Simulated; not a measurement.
# B2O3 (Cmc2_1):P_O, thermodynamic levels from a 40-atom cell, part 2 of 2

Aim: at which Fermi levels does P_O in B2O3 (Cmc2_1) change its charge? The model is a cell of 40 host atoms with 1 O taken out and 1 P put in.

Place-levels on PBE0 form with 0.329 exact exchange runs: charge-transition levels and formation energies with image-charge correction and potential alignment at the atomic sites.

So far. Step 9 (Placing the levels, PBEsol, a 2×2×2 Γ-centred mesh): Under PBEsol the gap is 8.42 eV, (0/−1) 4.42 eV; the stage before (PBEsol, at other k-points) gave a gap of 8.42 eV and levels within 0.01 eV of these. Step 10 (place-levels, PBEsol, a 3×3×3 Γ-centred mesh): Under PBEsol the gap is 8.42 eV, (0/−1) 4.41 eV; the stage before (PBEsol, at other k-points) gave a gap of 8.42 eV and levels within 0.01 eV of these.

## (12) Placing the levels, PBE0 form with 0.329 exact exchange

A charged cell interacts with its images and the background, and its potential has another zero than the host's. place-levels removes the first by a point-charge model, screened by the static dielectric constant since the ions have relaxed around the charge, and the second by comparing potentials at atoms far from the defect.

The host is a run of the defect-free crystal in the same cutoffs, grids and k-points, so that basis and sampling errors cancel in part in the differences. The host is run in a cell of 20 atoms on a matching mesh. Its band edges are searched through the zone by a band path, so the gap is smaller than, or equal to, that on the mesh.

File levels.hyb.yaml:

```yaml
host:
  run: host.hyb.run
states: [qm1.hyb.run, q0_M1.hyb.run]
geometry_from:
  qm1.hyb.run: qm1.relax.run
  q0_M1.hyb.run: q0_M1.relax.run
  host.hyb.run: host.relax.run
```

The run is started by

```
dft place-levels levels.hyb.yaml -- --threads 4 --pin off --max-ram 9420MiB
```

Output:

```text
(0/-1) 6.892 eV above the valence edge, 5.359 eV under the conduction edge
  edges by {"exchange":"pbe","correlation":"pbe","exx":{"coeff":0.329,"omega":null}}, gap 12.252 eV; the host is sampled to repeats of 6.20 Å
  the defect's cells are sampled to repeats of 6.20 Å, like sampling
  charge 0: +0.000 eV for its dipole among its images, +0.023 omitted
  charge -1: -16323.5461 eV with its correction of +0.184 eV, at epsilon [6.32, 6.24, 6.26], aligned at sites: +0.2950 eV, mean over 25 atomic sites at or beyond 3.10 Å from the host's site at [0.6221, 0.3769, 0.6231] by the defect at [0.6224, 0.3776, [...]
  of the host: a hybrid's levels can ripple along a path where its exchange mesh is coarse, and an extremum then takes the crest, of which none of its warnings tells: converge the edges in the exchange mesh (kpoints.mp_grid)
  of states[1] (q0_M1.hyb.run): its only k-point is the zone centre, where a defect's energies can be off by tenths of an eV or more: see "From the zone centre to a mesh" in the quickstart; [...]
  of states[0] (qm1.hyb.run): how wide its charge is, is not read beside other atoms or cores, and a band state would take no correction. [...]
```

Run time: 0.16 s. Hardware: 4 threads of Arm Neoverse V1, shared host.

Under PBE0 form with 0.329 exact exchange the gap is 12.25 eV, (0/−1) 6.89 eV.

Levels between the charges placed, in eV above the valence top:

```tsv
	gap (eV)	(0/−1)
PBE0 form with 0.329 exact exchange	12.25	6.89
```

Corrections by state:

```tsv
charge	moment (μB)	image terms and alignment (eV)	band filling (eV)	ε used	over the lowest of its charge, as the program ranks them, band filling apart (eV)
0	1.0	0.000	-	-	0.000
−1	0.0	0.184	-	principal values (6.24, 6.26, 6.32)	0.000
```

From the program's caveats on the states, each cut to its opening words:

- charge 0 (1 μB), −1: its only k-point is the zone centre, where a defect's energies can be off by tenths of an eV or more
- charge 0 (1 μB): its sublattices stand up to 0.0890 Å off the host's, which by the two runs' forces adds about +0.07 eV to its energy against the host's, and moves the band [...]
- charge 0 (1 μB): its displacements don't fall off away from the defect: farther atoms stand 0.062 Å off the host's places
- charge 0 (1 μB): flagged: stability check not made
- charge −1: how wide its charge is, is not read beside other atoms or cores, and a band state would take no correction
- charge −1: the far atoms show a dipole or second moment of the defect's charge, for which the correction takes or leaves out 0.09 eV: further moments aren't read, and the [...]
- charge −1: its sublattices stand up to 0.0948 Å off the host's, which by the two runs' forces adds about +0.03 eV to its energy against the host's, and moves the band [...]
- charge −1: its displacements don't fall off away from the defect: farther atoms stand 0.064 Å off the host's places

The charge transition levels (eV, zero at the valence-band top of the host):

```tsv
	conduction bottom	valence top
P_O	12.25	0.00
```

```tsv
	level	energy (eV)
P_O	(0/−1)	6.89
```

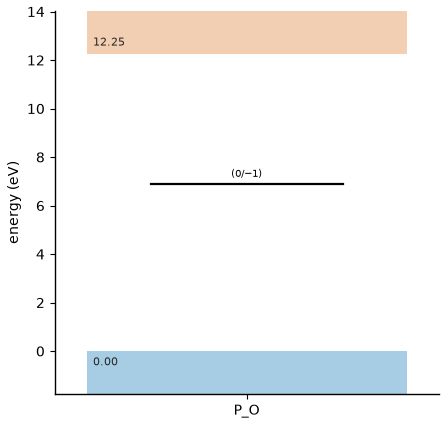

Charge transition levels. Shaded: valence and conduction bands.

## (13) The ladder

Levels between neighbouring charges, in eV above each run's own valence top:

```tsv
	gap (eV)	(0/−1)	CPU time a state at this stage (restarts are quicker than cold starts)
PBEsol on ideal sites, zone centre alone	8.40	4.13	16 s
PBEsol, zone centre alone (relaxations)	8.41	4.57	47 s
PBEsol, (¼, ¼, ¼)	8.41	4.53	26 s
PBEsol, 2×2×2 shifted mesh	8.42	4.41	51 s
PBEsol, 2×2×2 Γ-centred mesh	8.42	4.42	45 s
PBEsol, 3×3×3 Γ-centred mesh	8.42	4.41	2.8 min
PBE0 form with 0.329 exact exchange on PBEsol structures, zone centre alone	12.25	6.89	1.9 min
```

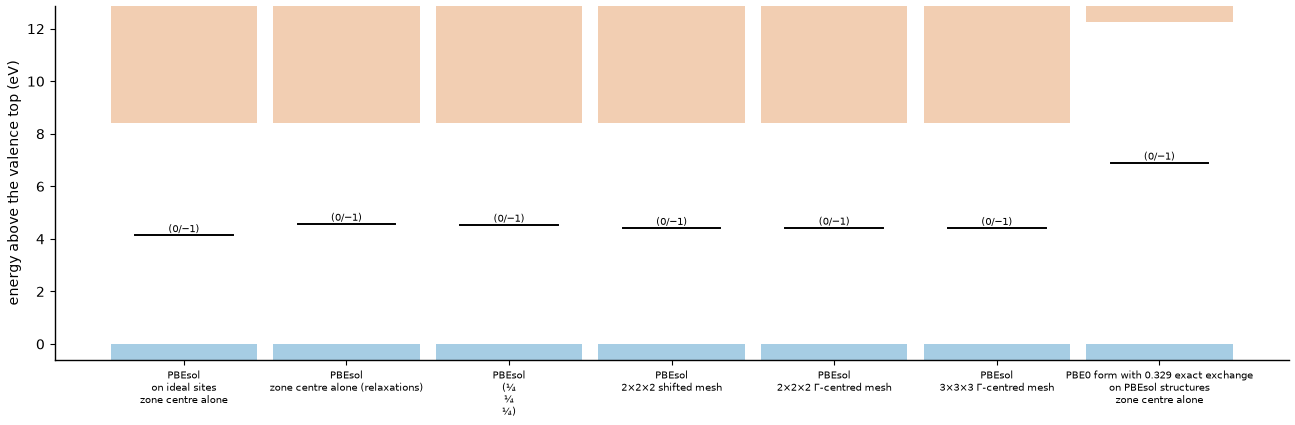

Levels between stable charges at each rung, each against its own band edges (shaded).

## (14) Summary of results

| Property | Result |
| --- | --- |
| gap of the host | 12.25 eV (PBE0 form with 0.329 exact exchange) |
| level (0/minus 1) | 6.89 eV above the valence top |
| lowest of the charges placed, just above the valence top (0.02 eV) | 0 |
| lowest of the charges placed, just below the conduction bottom (0.02 eV) | −1 |

Of the charges placed (−1 and 0), the lowest changes at 6.89 eV (0/−1) above the valence top, in a gap of 12.25 eV. Charges above 0 and below −1 were not placed, so these runs say nothing of levels that involve them. States placed: 0 at 1 μB; −1 at 0 μB. Other spin states or structures, where not listed, weren't placed. Under PBEsol, the change of sampling (one point at (¼, ¼, ¼) against a 3×3×3 Γ-centred mesh) moves a level by 0.12 eV, which is the scale of doubt on levels at the coarser sampling. Under PBEsol, the change of sampling (one point at (¼, ¼, ¼) against a 2×2×2 Γ-centred mesh) moves a level by 0.11 eV, which is the scale of doubt on levels at the coarser sampling. Under PBEsol, the change of sampling (one point at (¼, ¼, ¼) against a 2×2×2 shifted mesh) moves a level by 0.12 eV, which is the scale of doubt on levels at the coarser sampling. Under PBEsol, the change of sampling (the zone centre alone against a 3×3×3 Γ-centred mesh) moves a level by 0.16 eV, which is the scale of doubt on levels at the coarser sampling. Under PBEsol, the change of sampling (the zone centre alone against a 2×2×2 Γ-centred mesh) moves a level by 0.15 eV, which is the scale of doubt on levels at the coarser sampling. Under PBEsol, the change of sampling (the zone centre alone against a 2×2×2 shifted mesh) moves a level by 0.16 eV, which is the scale of doubt on levels at the coarser sampling. Keep in mind: sampling at the zone centre alone can move energies of charged and open-shell states by tenths of an eV or more in cells of this size; the images are only 6.2 Å apart; the structures are those of PBEsol; force components of up to 0.34 eV/Å remain in a run at the final settings.

[Logs are printed without paths, hosts, clocks, repeated set-up lines and the standing remarks that a program may print on its own settings, such as how far it seeks lower states.]

[Hosts, paths, dates, database ids (printed as entryN), source tags and the programs' standing remarks are cut or masked in the printed files.]

[Where a table of states has a column of steps, it counts the stored structures, which are thinned; the runs took as many ionic steps or more.]

[A defect's name tells the site on which it was built; relaxed atoms can leave that site.]

[For some hosts the program warned that the k-mesh of the response run may be too coarse for force constants and the static dielectric constant; such warnings are not shown here.]
